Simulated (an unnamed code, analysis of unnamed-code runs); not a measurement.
**Preparing LaNbO4 (C2/c) as a host crystal**

Aim: the runs on the perfect crystal LaNbO4 (C2/c) that a defect calculation needs first.

Calculated with the unnamed code; plane-wave PAW DFT, LDA; relaxation of the host's cell and atoms, in the first sound run; inputs show where later runs differ.

### Step 1. Set-up

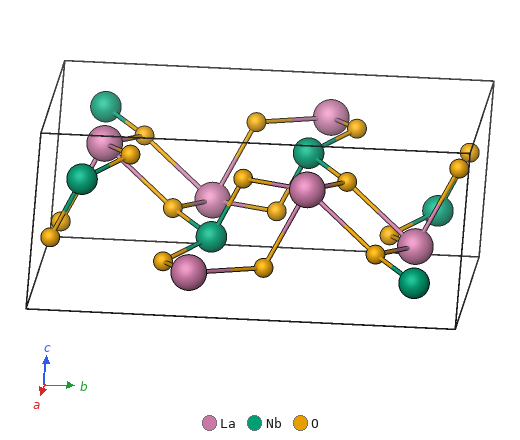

The cell as given, slightly off an axis (lanthanum pink, niobium teal, oxygen orange). This picture shows the conventional cell, with its axes. Some periodic images of atoms are drawn too.

### Step 2. Host cell relaxation

Lattice and positions are set free, within the symmetry that the program keeps.

cell/input.yaml reads:

```yaml
crystal:
  lattice:
    - [3.6903076, -5.7743674, 0.0]
    - [3.6903076, 5.7743674, 0.0]
    - [-3.4407208, 0.0, 3.9500906]
  atoms:
    - { symbol: La, position: [0.6294335, 0.3705665, 0.75] }
    - { symbol: La, position: [0.3705665, 0.6294335, 0.25] }
    - { symbol: Nb, position: [0.10453153, 0.89546847, 0.75] }
    - { symbol: Nb, position: [0.89546847, 0.10453153, 0.25] }
    - { symbol: O, position: [0.79365051, 0.7290684, 0.31249449] }
    - { symbol: O, position: [0.2709316, 0.20634949, 0.18750551] }
    - { symbol: O, position: [0.20634949, 0.2709316, 0.68750551] }
    - { symbol: O, position: [0.7290684, 0.79365051, 0.81249449] }
    - { symbol: O, position: [0.05493291, 0.64330766, 0.83925586] }
    - { symbol: O, position: [0.35669234, 0.94506709, 0.66074414] }
    - { symbol: O, position: [0.94506709, 0.35669234, 0.16074414] }
    - { symbol: O, position: [0.64330766, 0.05493291, 0.33925586] }
basis:
  ecutwfc: 420
  xc_grid: 2
hamiltonian:
  xc: lda
kpoints:
  mp_grid: { grid: [6, 6, 7] }
scf:
  occupations: { method: fixed }
  max_iter: 100
relax:
  f_tol: 0.005
  max_steps: 60
  cell: {}
output:
  forces: true
  stress: true
checkpoint:
  write: "../cell.run"
  compress: false
  write_wavefunctions: false
  write_every: 100000
```

Command:

```
$ dft run input.yaml --threads 4 --pin off --max-ram 7536MiB --backend cpu --events-out ev --progress --plain --runs-dir out
```

Numbers of over 12 decimals in the logs are rounded to 6 here.

What it wrote:

```text
[... repeated set-up lines and file paths are left out, and long positions are rounded to six places ...]
Engine: dft, x86_64-unknown-linux-gnu
Pseudopotentials: kind: paw
Pseudopotential: La, paw, valence charge 11, recommended cutoff 420 eV (normal), La.paw
Pseudopotential: Nb, paw, valence charge 13, recommended cutoff 420 eV (normal), Nb.paw
Pseudopotential: O, paw, valence charge 6, recommended cutoff 420 eV (normal), O.paw
Functional definition: SPW92
  exchange = slater_x
  correlation = pw_c
Crystal: 12 atoms, lattice volume = 168.346 Å³
Basis set: ecut = 420 eV, 3307 PW (Γ), exchange–correlation on 96×96×72 points (8 copies of the dense FFT grid, shifted against one another)
Bands: 60, of which v1, the nominal top of the filled ones, is band 48 counted from 1 (47 counted from 0)
Symmetry: 4 space group operations
Space group: C2/c (ITA 15), of the structure as read, at distance tolerance 5.5e-5 Å
k-points: 76 of 252
Non-local potential: La, projectors of the file, l = 0: 3, l = 1: 2, l = 2: 2, l = 3: 3
Non-local potential: Nb, projectors of the file, l = 0: 3, l = 1: 2, l = 2: 2, l = 3: 1
Non-local potential: O, projectors of the file, l = 0: 2, l = 1: 2, l = 2: 1
PAW form: soft (Blöchl's): semilocal exchange-correlation on the pseudo side does not see the compensation charge
PAW frozen core: La, regenerated for the run's functional, and the local potential with it (the file was generated under x = pbe(κ = 0.804, μ = 0.219515), c = pbe(β = 0.066725))
PAW frozen core: Nb, regenerated for the run's functional, and the local potential with it (the file was generated under x = pbe(κ = 0.804, μ = 0.219515), c = pbe(β = 0.066725))
PAW frozen core: O, regenerated for the run's functional, and the local potential with it (the file was generated under x = pbe(κ = 0.804, μ = 0.219515), c = pbe(β = 0.066725))
PAW one-centre angular grid: La, 590 points (default); XC on 64 Gauss nodes
PAW one-centre angular grid: Nb, 590 points (default); XC on 64 Gauss nodes
PAW one-centre angular grid: O, 110 points (default); XC on 64 Gauss nodes
Initial density: superposition of atomic densities (neutral atoms: chi_scale 0, normalization atom), corrected by the library's trained network
Initial wavefunctions: pseudopotential atomic-orbital guess
Functional: x = slater, c = lda
SCF iter   1: F=—  HF=-25497.796850 eV  |F-HF|=—  |Δ(HF+E_count)|=         —  Δρ=1.76e-2  dr2=4.92e-1  ethr=1.77e-3  ⟨swp⟩=4.6  Hψ=15452  notcnv=0  defer=723
preconditioner: auto → Resta (q_TF=auto, 2.484 Å⁻¹)  ε∞=5.9  [insulator: Δε(μ)=3.374 eV  Ē_g=11.257 eV  n_scr=36 (ndim 8)  ℏωp=24.9 eV  f_vac=0.029  ε∞_Penn≈5.9]
SCF iter   2: F=—  HF=-25497.703052 eV  |F-HF|=—  |Δ(HF+E_count)|=   9.38e-2  Δρ=7.01e-3  dr2=6.19e-2  ethr=5.12e-4  ⟨swp⟩=2.8  Hψ=8280  notcnv=0  defer=736
SCF iter   3: F=—  HF=-25497.691261 eV  |F-HF|=—  |Δ(HF+E_count)|=   1.18e-2  Δρ=2.51e-3  dr2=6.80e-3  ethr=6.44e-5  ⟨swp⟩=2.9  Hψ=6030  notcnv=0  defer=455
automatic band count: iteration 3 solves 56 bands in place of 60: the levels show a gap, and the empty bands left out lie too high to hold charge; the band table lists the bands solved (type scf.n_extra_bands for more)
SCF iter   4: F=—  HF=-25497.689825 eV  |F-HF|=—  |Δ(HF+E_count)|=   1.44e-3  Δρ=7.40e-4  dr2=9.06e-4  ethr=7.09e-6  ⟨swp⟩=3.0  Hψ=6112  notcnv=0  defer=456
SCF iter   5: F=—  HF=-25497.689694 eV  |F-HF|=—  |Δ(HF+E_count)|=   1.31e-4  Δρ=3.37e-4  dr2=1.95e-4  ethr=9.43e-7  ⟨swp⟩=2.0  Hψ=6730  notcnv=0  defer=456
SCF iter   6: F=—  HF=-25497.689670 eV  |F-HF|=—  |Δ(HF+E_count)|=   2.34e-5  Δρ=8.53e-5  dr2=1.45e-5  ethr=2.03e-7  ⟨swp⟩=2.0  Hψ=5505  notcnv=0  defer=447
SCF iter   7: F=—  HF=-25497.689606 eV  |F-HF|=—  |Δ(HF+E_count)|=   6.42e-5  Δρ=1.53e-5  dr2=5.52e-7  ethr=1.51e-8  ⟨swp⟩=2.9  Hψ=8546  notcnv=0  defer=376
SCF iter   8: F=-25497.689606 eV  HF=-25497.689606 eV  |F-HF|=7.20e-10  |Δ(HF+E_count)|=   1.83e-7  Δρ=3.64e-6  dr2=3.13e-8  ethr=1.04e-10  ⟨swp⟩=4.6  Hψ=15778  notcnv=0
SCF 1 converged in 8 iterations: F = -25497.689606 eV  dr2 = 3.13e-8
  greatest PAW one-centre occupation: 0.997 electrons in one spin orbital (limit 2), on the Nb atom at site 3 (counted from 0), in its partial waves of l = 0
relax step   1: F+E_penalty+E_count = -25497.68960634 eV  Δ(F+E_penalty+E_count) = +0.000e0 eV  max|allowed force component| = 5.338e-1 eV/Å  Δτ_max = 0.0000 Å  P = -9.720 GPa  Ω = 168.346 Å³  (8 SCF iters, dr2 threshold 1.00e-7 eV, accepted)
[... the SCF cycles and remarks between the steps are left out from here to the last step ...]
relax step   2: F+E_penalty+E_count = -25497.70940658 eV  Δ(F+E_penalty+E_count) = -1.980e-2 eV  max|allowed force component| = 4.628e-1 eV/Å  Δτ_max = 0.0464 Å  P = +10.363 GPa  Ω = 149.909 Å³  energy of the carried Pulay correction = +9.424e-2 eV  (8 SCF iters, dr2 threshold 1.20e-6 eV, rejected (line search))
relax step   3: F+E_penalty+E_count = -25498.00873788 eV  Δ(F+E_penalty+E_count) = -3.191e-1 eV  max|allowed force component| = 8.376e-2 eV/Å  Δτ_max = 0.0348 Å  P = -1.304 GPa  Ω = 160.329 Å³  energy of the carried Pulay correction = +3.968e-2 eV  (11 SCF iters, accepted)
relax step   4: F+E_penalty+E_count = -25498.02748908 eV  Δ(F+E_penalty+E_count) = -1.875e-2 eV  max|allowed force component| = 6.246e-2 eV/Å  Δτ_max = 0.0125 Å  P = +0.440 GPa  Ω = 158.790 Å³  energy of the carried Pulay correction = +4.752e-2 eV  (6 SCF iters, dr2 threshold 1.20e-6 eV, accepted)
relax step   5: F+E_penalty+E_count = -25498.03648888 eV  Δ(F+E_penalty+E_count) = -9.000e-3 eV  max|allowed force component| = 5.606e-2 eV/Å  Δτ_max = 0.0168 Å  P = +0.499 GPa  Ω = 158.577 Å³  energy of the carried Pulay correction = +4.860e-2 eV  (7 SCF iters, dr2 threshold 1.20e-6 eV, accepted)
relax step   6: F+E_penalty+E_count = -25498.04421666 eV  Δ(F+E_penalty+E_count) = -7.728e-3 eV  max|allowed force component| = 6.156e-2 eV/Å  Δτ_max = 0.0499 Å  P = +0.112 GPa  Ω = 158.346 Å³  energy of the carried Pulay correction = +4.979e-2 eV  (7 SCF iters, dr2 threshold 1.20e-6 eV, accepted)
relax step   7: F+E_penalty+E_count = -25498.04519695 eV  Δ(F+E_penalty+E_count) = -9.803e-4 eV  max|allowed force component| = 3.952e-2 eV/Å  Δτ_max = 0.0103 Å  P = +0.012 GPa  Ω = 158.568 Å³  energy of the carried Pulay correction = +4.865e-2 eV  (6 SCF iters, dr2 threshold 2.37e-7 eV, accepted)
relax step   8: F+E_penalty+E_count = -25498.04515936 eV  Δ(F+E_penalty+E_count) = +3.759e-5 eV  max|allowed force component| = 1.593e-2 eV/Å  Δτ_max = 0.0033 Å  P = -0.022 GPa  Ω = 158.598 Å³  energy of the carried Pulay correction = +4.850e-2 eV  (6 SCF iters, dr2 threshold 9.76e-8 eV, accepted)
relax step   9: F+E_penalty+E_count = -25498.04532290 eV  Δ(F+E_penalty+E_count) = -1.635e-4 eV  max|allowed force component| = 4.573e-3 eV/Å  Δτ_max = 0.0011 Å  P = -0.002 GPa  Ω = 158.574 Å³  energy of the carried Pulay correction = +4.862e-2 eV  (6 SCF iters, dr2 threshold 1.59e-8 eV, accepted)
relax step  10: F+E_penalty+E_count = -25498.01054881 eV  Δ(F+E_penalty+E_count) = +3.477e-2 eV  max|allowed force component| = 4.570e-3 eV/Å  Δτ_max = 0.0000 Å  P = -0.393 GPa  Ω = 158.574 Å³  stress off target by 4.81e-1 GPa  SCF on the basis re-selected at this cell (its energy is not comparable with the rows above)  (8 SCF iters)
relax step  11: F+E_penalty+E_count = -25498.01350289 eV  Δ(F+E_penalty+E_count) = -2.954e-3 eV  max|allowed force component| = 2.829e-2 eV/Å  Δτ_max = 0.0039 Å  P = +0.101 GPa  Ω = 158.079 Å³  energy of the carried Pulay correction = +2.515e-3 eV  (6 SCF iters, dr2 threshold 5.79e-7 eV, accepted)
relax step  12: F+E_penalty+E_count = -25498.01351449 eV  Δ(F+E_penalty+E_count) = -1.161e-5 eV  max|allowed force component| = 9.653e-3 eV/Å  Δτ_max = 0.0023 Å  P = +0.032 GPa  Ω = 158.109 Å³  energy of the carried Pulay correction = +2.362e-3 eV  (6 SCF iters, dr2 threshold 5.56e-8 eV, accepted)
relax step  13: F+E_penalty+E_count = -25498.01333307 eV  Δ(F+E_penalty+E_count) = +1.814e-4 eV  max|allowed force component| = 6.387e-3 eV/Å  Δτ_max = 0.0010 Å  P = -0.008 GPa  Ω = 158.151 Å³  energy of the carried Pulay correction = +2.150e-3 eV  (6 SCF iters, dr2 threshold 1.44e-8 eV, accepted)
relax step  14: F+E_penalty+E_count = -25498.01337003 eV  Δ(F+E_penalty+E_count) = -3.696e-5 eV  max|allowed force component| = 5.122e-4 eV/Å  Δτ_max = 0.0004 Å  P = -0.003 GPa  Ω = 158.144 Å³  energy of the carried Pulay correction = +2.184e-3 eV  (5 SCF iters, dr2 threshold 2.55e-9 eV, accepted)
iter 1 solved again at ethr=8.46e-8 eV; its pass at ethr=3.10e-3 eV (dr2=8.12e-5 eV) is discarded
SCF iter   1: F=—  HF=-25498.011294 eV  |F-HF|=—  |Δ(HF+E_count)|=         —  Δρ=3.01e-5  dr2=2.09e-7  ethr=8.46e-8  ⟨swp⟩=3.8  Hψ=26999  notcnv=0  defer=760
SCF iter   2: F=—  HF=-25498.011238 eV  |F-HF|=—  |Δ(HF+E_count)|=   5.59e-5  Δρ=1.42e-5  dr2=5.90e-8  ethr=2.18e-10  ⟨swp⟩=2.0  Hψ=7628  notcnv=0  defer=754
SCF iter   3: F=—  HF=-25498.011238 eV  |F-HF|=—  |Δ(HF+E_count)|=   1.05e-8  Δρ=5.67e-6  dr2=8.40e-9  ethr=6.14e-11  ⟨swp⟩=2.0  Hψ=5357  notcnv=0  defer=754
SCF iter   4: F=—  HF=-25498.011238 eV  |F-HF|=—  |Δ(HF+E_count)|=   1.88e-9  Δρ=6.02e-7  dr2=4.03e-10  ethr=8.75e-12  ⟨swp⟩=2.0  Hψ=5869  notcnv=0  defer=754
SCF iter   5: F=—  HF=-25498.011238 eV  |F-HF|=—  |Δ(HF+E_count)|=  2.55e-11  Δρ=2.93e-7  dr2=1.30e-10  ethr=1.00e-12  ⟨swp⟩=5.0  Hψ=19363  notcnv=0
SCF iter   6: F=-25498.011238 eV  HF=-25498.011238 eV  |F-HF|=0.00e0  |Δ(HF+E_count)|=  3.27e-11  Δρ=6.55e-8  dr2=1.22e-11  ethr=1.00e-12  ⟨swp⟩=4.0  Hψ=13525  notcnv=0
SCF 15 converged in 6 iterations: F = -25498.011238 eV  dr2 = 1.22e-11
relax step  15: F+E_penalty+E_count = -25498.01123807 eV  Δ(F+E_penalty+E_count) = +2.132e-3 eV  max|allowed force component| = 5.209e-4 eV/Å  Δτ_max = 0.0000 Å  P = -0.017 GPa  Ω = 158.144 Å³  stress off target by 2.54e-2 GPa  SCF on the basis re-selected at this cell (its energy is not comparable with the rows above)  (6 SCF iters)
basis re-selected at this cell: Δ(F+E_penalty+E_count) = +2.132e-3 eV, ΔP = -0.014 GPa vs the last step (what re-selecting the basis moved, of the pressure what is left beyond the Pulay correction that the steps carried, after the strain that the cell walked [...]
SCF converged after 6 iterations
Free energy (F): -25498.011238 eV
Harris-Foulkes:  -25498.011238 eV  (|F-HF|=0.00e0)
Internal energy: -25498.011238 eV  (E = F + TS)
E sigma→0 (E₀):  -25498.011238 eV
Fermi energy:    9.379648 eV
--- Per-component energies (eV) ---
  E_band       = -312.643529
  E_kinetic    = 2576.615653
  E_local      = -5340.343998  (includes V_loc(G=0)·N_el)
  E_nonlocal   = 839.464071
  E_hartree    = 1866.389839
  E_xc         = -1210.038493
  E_vxc        = -1471.610597  (∫ρ·V_xc dr)
  E_paw        = -17594.081076  (= ΣΔE_a)
  E_vpaw       = -649.568343  (= ΣTr[D̂ρ^β])
  E_aug_tail   = 0.020102  (compensation charges beyond the density's cutoff)
  E_ewald      = -6638.309529
  E_core_change = 2.272193  (= ΣΔE_core)
  E_smearing   = -0.000000  (= −TS)
  E_closure    = -0.000000  (closes the sum)
  Σ components = -25498.011238   (vs F -25498.011238, Δ=0.00e0)
--- Forces (eV/Å), atoms counted from 1 ---
  atom   1  La    -0.00000000    -0.00048278     0.00000000
  atom   2  La     0.00000000     0.00048278     0.00000000
  atom   3  Nb    -0.00000000    -0.00043368     0.00000000
  atom   4  Nb     0.00000000     0.00043368     0.00000000
  atom   5  O      0.00000605     0.00024723     0.00015067
  atom   6  O     -0.00000605     0.00024723    -0.00015067
  atom   7  O     -0.00000605    -0.00024723    -0.00015067
  atom   8  O      0.00000605    -0.00024723     0.00015067
  atom   9  O      0.00034462     0.00052088    -0.00018832
  atom  10  O     -0.00034462     0.00052088     0.00018832
  atom  11  O     -0.00034462    -0.00052088     0.00018832
  atom  12  O      0.00034462    -0.00052088    -0.00018832
  max |Σ_I F_I| component: 3.25e-19 eV/Å
--- Stress (GPa, compression-positive) ---
       -0.019989       0.000000       0.008662
        0.000000      -0.025389       0.000000
        0.008662       0.000000      -0.005055
  P = ⅓ Tr σ = -0.0168 GPa (-0.168 kbar)
--- Relaxed structure (13 steps of the walk, 12 accepted, 2 SCFs on fresh bases) ---
  F+E_penalty+E_count = -25498.01123807 eV   max|allowed force component| = 5.209e-4 eV/Å   (the final SCF, on the basis selected at the relaxed cell)
  cell:  # Å, volume = 158.1444 Å³
    - [3.578824, -5.633377, 0.034651]
    - [3.578824, 5.633377, 0.034651]
    - [-3.299686, -2.0246793185351144e-18, 3.890116]
  atoms:
    - { symbol: La, position: [0.631452, 0.368548, 0.750000] }
    - { symbol: La, position: [0.368548, 0.631452, 0.25] }
    - { symbol: Nb, position: [0.098127, 0.901873, 0.750000] }
    - { symbol: Nb, position: [0.901873, 0.098127, 0.25] }
    - { symbol: O, position: [0.798468, 0.737510, 0.301986] }
    - { symbol: O, position: [0.262490, 0.201532, 0.198014] }
    - { symbol: O, position: [0.201532, 0.262490, 0.698014] }
    - { symbol: O, position: [0.737510, 0.798468, 0.801986] }
    - { symbol: O, position: [0.056258, 0.645141, 0.838014] }
    - { symbol: O, position: [0.354859, 0.943742, 0.661986] }
    - { symbol: O, position: [0.943742, 0.354859, 0.161986] }
    - { symbol: O, position: [0.645141, 0.056258, 0.338014] }
```

Wall time 1.8 min (4 threads of Intel Xeon Platinum 8375C at 2.90GHz (Ice Lake), shared host); peak memory 1.2 GiB.

Step by step:

```tsv
step	energy less that of the first step (eV)	largest force component (eV/Å)	pressure (GPa)	volume (Å³)
1	0.0000	0.5338	-9.72	168.35
2	-0.0198	0.4628	10.36	149.91
3	-0.3191	0.0838	-1.30	160.33
4	-0.3379	0.0625	0.44	158.79
5	-0.3469	0.0561	0.50	158.58
6	-0.3546	0.0616	0.11	158.35
7	-0.3556	0.0395	0.01	158.57
8	-0.3556	0.0159	-0.02	158.60
9	-0.3557	0.0046	0.00	158.57
10	-0.3209	0.0046	-0.39	158.57
11	-0.3239	0.0283	0.10	158.08
12	-0.3239	0.0097	0.03	158.11
13	-0.3237	0.0064	-0.01	158.15
14	-0.3238	0.0005	0.00	158.14
15*	-0.3216	0.0005	-0.02	158.14
```

Relaxation steps marked * repeat the geometry before them on a plane-wave basis chosen anew for their cell, so energy and pressure can jump there. The log counts 2 steps on a newly chosen plane-wave basis, not all of them marked here; energy and pressure can jump at such steps. Relaxation step 2 was tried and not accepted.

Forces are held to the 4 operations that the run works with; a distortion that breaks them can't arise in this run.

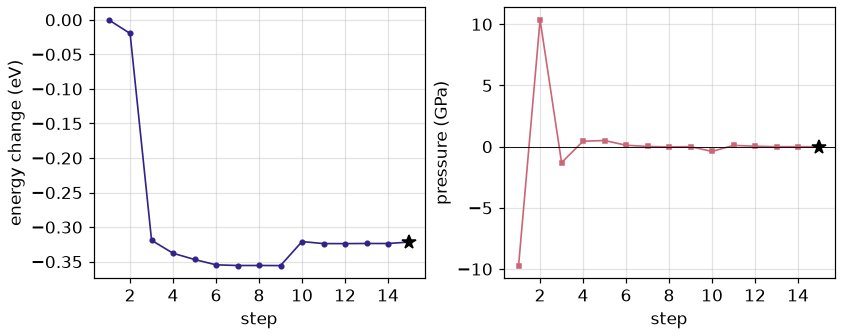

Energy and pressure along the relaxation. Stars mark steps on a basis chosen anew.

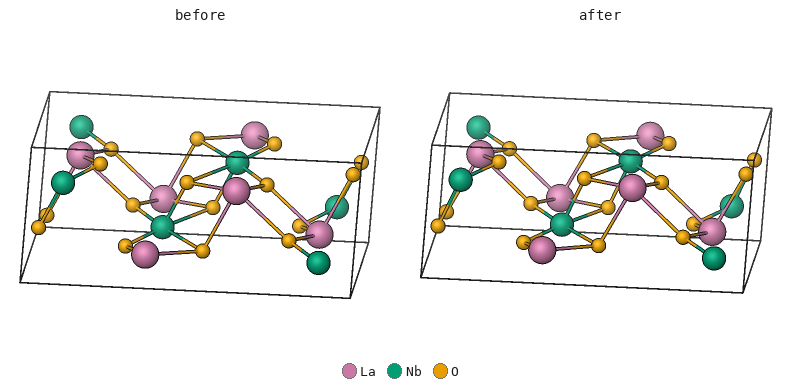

The structure before and after the relaxation, drawn at the same scale.

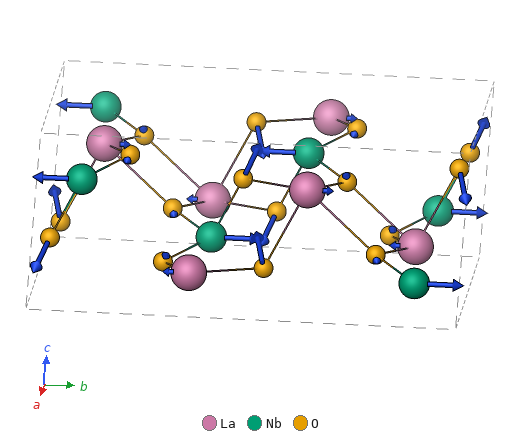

Displacements in the relaxation, exaggerated, measured against the changing cell; the longest in the cell stands for 0.09 Å. Some periodic images of atoms are drawn too.

```tsv
cell as run	before	after	change
a (Å)	6.853	6.674	-2.6 %
b (Å)	6.853	6.674	-2.6 %
c (Å)	5.238	5.101	-2.6 %
α (°)	110.71	110.05	-0.6 %
β (°)	110.71	110.05	-0.6 %
γ (°)	114.84	115.14	+0.3 %
volume (Å³/atom)	14.03	13.18	-6.1 %
```

The atoms that moved most (Å, as changes of fractional coordinates times the final cell):

```tsv
atom	dx	dy	dz	length
O8	0.082	-0.020	-0.040	0.094
O7	-0.082	-0.020	0.040	0.094
O6	-0.082	0.020	0.040	0.094
O5	0.082	0.020	-0.040	0.094
Nb3	0.000	0.072	0.000	0.072
Nb4	0.000	-0.072	0.000	0.072
La2	0.000	0.023	0.000	0.023
La1	0.000	-0.023	0.000	0.023
```

This step gave:

```
pressure : -0.01681 GPa
```

The relaxation ends with a largest force component of 5.2e-4 eV/Å and a pressure of -0.02 GPa.

[end of part 1 of 4]

[Logs are printed without paths, hosts, clocks, repeated set-up lines and the standing remarks that a program may print on its own settings, such as how far it seeks lower states.]

[Hosts, paths, dates, database ids (printed as entryN), source tags and the programs' standing remarks are cut or masked in the printed files.]

[Runs of the host that timed out are not shown.]

[For some hosts the program warned that the k-mesh of the response run may be too coarse for force constants and the static dielectric constant; such warnings are not always shown.]
